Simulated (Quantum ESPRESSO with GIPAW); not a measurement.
# CdF2: NMR parameters from first principles

Wanted: NMR shieldings for each site of CdF2.

Solid-state NMR of this phase has given these values. 19F isotropic shift -190.7 ppm, in “NMR parameters in alkali, alkaline earth and rare earth fluorides from first principle calculations” (2011; arXiv:1105.1645), quoting earlier work. Shifts are on the scales named with the reference lines below.

Main program and level: Quantum ESPRESSO with GIPAW 8.0dev (patched build); DFT, PBE, plane-wave PAW (pslibrary 1.0.0 recipes), scalar-relativistic, GIPAW; a patched development version of the program.

Most raw output is cut from this account.

## (1) The structure

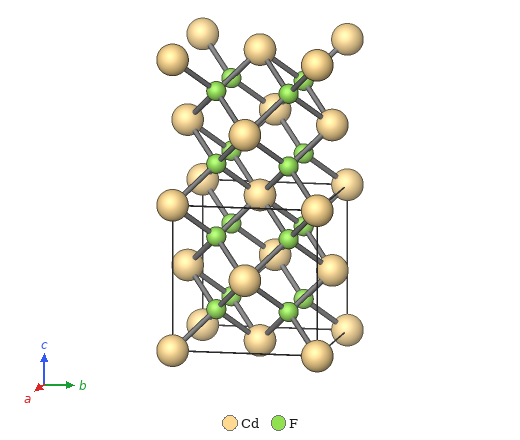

The starting structure, seen slightly off an axis (cadmium orange, fluorine green). 1×1×2 cells are drawn. This picture shows the conventional cell, with its axes. Some periodic images of atoms are drawn too.

The cell is an entry of the Crystallography Open Database.

## (2) Ground state

First the ground state. The response equations take the occupied wavefunctions as exact, so conv_thr is set much tighter than for an energy. No empty states are asked for: the response is solved without them. The mesh has a spacing of 0.41 Å⁻¹ at most. The PAW files were made with ld1.x from the pslibrary 1.0.0 recipes, with GIPAW reconstruction switched on.

Input file scf.in:

```
&control
  calculation = 'scf'
  prefix = 'x'
  outdir = './tmp/'
  pseudo_dir = './'
/
&system
  ibrav = 0
  nat = 3
  ntyp = 2
  ecutwfc = 55
  ecutrho = 640
  nbnd = 13
/
&electrons
  conv_thr = 1.0d-10
  mixing_beta = 0.7
  electron_maxstep = 100
/
ATOMIC_SPECIES
  Cd 112.414 Cd.pbe-n-kjpaw_psl.1.0.0-gipaw.UPF
  F 18.998 F.pbe-n-kjpaw_psl.1.0.0-gipaw.UPF
CELL_PARAMETERS angstrom
  0.00000000 2.69400000 2.69400000
  2.69400000 0.00000000 2.69400000
  2.69400000 2.69400000 0.00000000
ATOMIC_POSITIONS crystal
  Cd 0.00000000 0.00000000 0.00000000
  F 0.75000000 0.75000000 0.75000000
  F 0.25000000 0.25000000 0.25000000
K_POINTS automatic
  5 5 5 0 0 0
```

Launch:

```bash
> mpirun -np 2 pw.x -nk 2 -in scf.in > scf.out
```

Elapsed: 11 s, on 2 MPI ranks of Arm Neoverse V2, shared host; peak memory 0.39 GiB; 22 s of CPU time.

It converged in 14 cycles to an estimated accuracy of 8e-11 Ry, on 10 irreducible k-points.

## (3) Magnetic response

A uniform field breaks periodicity, so gipaw.x applies it as a wave of small q and takes the limit. It solves for the first-order states, builds the induced current and gets the field at each nucleus by Biot–Savart; the PAW spheres add what the smooth waves miss near the nuclei. pawproj makes the reconstruction use the PAW data sets' own projectors.

Input file nmr.in:

```
&inputgipaw
  job = 'nmr'
  prefix = 'x'
  tmp_dir = './tmp/'
  restart_mode = 'from_scratch'
  verbosity = 'low'
  q_gipaw = 0.01
  spline_ps = .true.
  conv_threshold = 1.0d-14
  use_nmr_macroscopic_shape = .true.
  pawproj(1) = .true.
  pawproj(2) = .true.
/
```

Launch:

```bash
> mpirun -np 2 gipaw.x -nk 2 -in nmr.in > nmr.out
```

The job ended after 52 s (2 MPI ranks; peak memory 0.34 GiB).

The f-sum rule is met to 0.0082 of 21.2 (0.04 %). Converged shieldings require that this miss be small, but a small miss does not prove them. This build smooths some augmentation functions of the files as it reads them, which, it says, moves results; by how much was not measured here.

From the symmetric part of each tensor, with principal values σ11 ≤ σ22 ≤ σ33: σ_iso is their mean, the span is σ33 − σ11 and the skew 3(σ_iso − σ22)/span. (gipaw.x prints an anisotropy in another convention.)

```tsv
site	atom no.	atoms in cell	σ_iso (ppm)	span (ppm)	skew
Cd	1	1	3978	0	-
F	2	2	332.1	0.0	-
```

The printed totals hold a macroscopic shape term of 11.3 ppm, which is taken off the shieldings here and below (some reference lines add a sphere's term back, as they say). It is the term of a spherical sample, from the valence susceptibility, a rough estimate, since the susceptibility converges slowly and lacks part of the PAW terms. Differences within the crystal don't depend on it, but shieldings of different compounds can't be compared to better than a few ppm without it.

Cd and F sit on cubic site symmetry, where the tensor must be isotropic.

How the isotropic values are made up (ppm). The core part is that of the free atom's core; bare is the current of the smooth valence states; the last two are what the PAW spheres add to the diamagnetic and the paramagnetic current:

```tsv
site	core	bare	reconstruction, dia	reconstruction, para
Cd	4800.3	73.1	91.4	-987.0
F	306.4	94.8	42.7	-111.9
```

## (4) NMR parameters by site

Spectra are read against a reference compound, and shifts rise as shieldings fall. A slope other than one corrects for the functional's tendency to overstate or understate differences of shielding.

Shifts follow from reference lines fitted to measured solids with this functional and these files. 19F: δ = (115.6 − σ) / 1.183, zero at CFCl3, fitted to 6 measured values, from BaF2, KF, LiF, MgF2, NaF and ZnF2, with a scatter of 6.8 ppm r.m.s. (this compound left out) (CaF2 fall off this line, as semilocal functionals put their cations' empty d or f shells too low, and are left out), on σ without the shape term. Kinds of site that fitted badly were split off after the misses were seen, so the scatter is that of the points kept.

Covalently bonded atoms count as neighbours within 1.18 times the sum of their radii. Otherwise a cation's neighbours lie within 1.2 times its shortest bond (1.3 for large cations, each anion's radius taken off where they differ), and an anion's are the cations that count it.

```tsv
site	atom no.	atoms in cell	surroundings	bonds (Å)	δ_iso (ppm)
Cd	1	1	CdF8	2.333	-
F	2	2	bound to Cd4	2.333	-183.0
```

Simulated spectrum, 19F MAS at 100 kHz, 23.5 T (941.8 MHz), lines broadened by 2 ppm; rigid lattice, with dipolar and J couplings left out: a single narrow line at -183.0 ppm.

## (5) What the settings change

Each row names what was changed: another mesh tests the sampling of the zone; GIPAW's default projectors test the reconstruction.

Changes of σ_iso (ppm) against the run above (PBE, cutoffs 55 and 640 Ry, mesh 5×5×5, 2.1 min). Times are CPU times of pw.x and gipaw.x together, on 2 MPI ranks of Arm Neoverse V2, shared host; on a shared host they are rough. A run is marked as doubtful where the f-sum miss passes 0.015 electrons, or that much for each three atoms in larger cells (with Tl, Pb, Hg, Bi or Sn a third of that, or a mesh spacing over 0.26 Å⁻¹), or where the susceptibility is unphysically large.

```tsv
run	CPU time	f-sum miss	Cd	F
mesh 3×3×3 (marked)	64 s	0.071	-25.7	-84.3
GIPAW's own projectors	2.1 min	0.0082	-58.6	-0.4
```

The largest move is -84.3 ppm, on F, from mesh 3×3×3.

## (6) Calculated and measured

```tsv
quantity	site	measured	calculated	difference
19F isotropic shift (ppm)	F	-190.7	-183.0	+7.7
```

## (7) What came out

```
19F shift                          : -183.0 ppm
113Cd shielding without shape term : 3978 ppm
```

19F has one site (bound to Cd4), with isotropic shift -183.0 ppm. Verdict on the shifts: 19F good, missed by 7.7 ppm at most, 1.1 times the scatter of its line. A finer mesh and a higher cutoff were not carried through on these files. The scalar-relativistic files are used with non-relativistic response operators, which weighs most on the heavy atoms' own shieldings. This build of gipaw.x prints that it is not audited and that its numbers are no references by themselves. It also reports spline_ps as false although the input sets it; why was not traced. 2 further runs of this session failed or came with warnings and are not shown (1 crashed and 1 ended with a warning from the program).

[Logs are printed without paths, hosts, clocks, repeated set-up lines and the standing remarks that a program may print on its own settings, such as how far it seeks lower states.]

[Hosts, paths, dates, database ids (printed as entryN), source tags and the programs' standing remarks are cut or masked in the printed files.]

[Where no reference line passes its bar on scatter, no shift is given, so a measured shift of this compound may stand uncompared.]
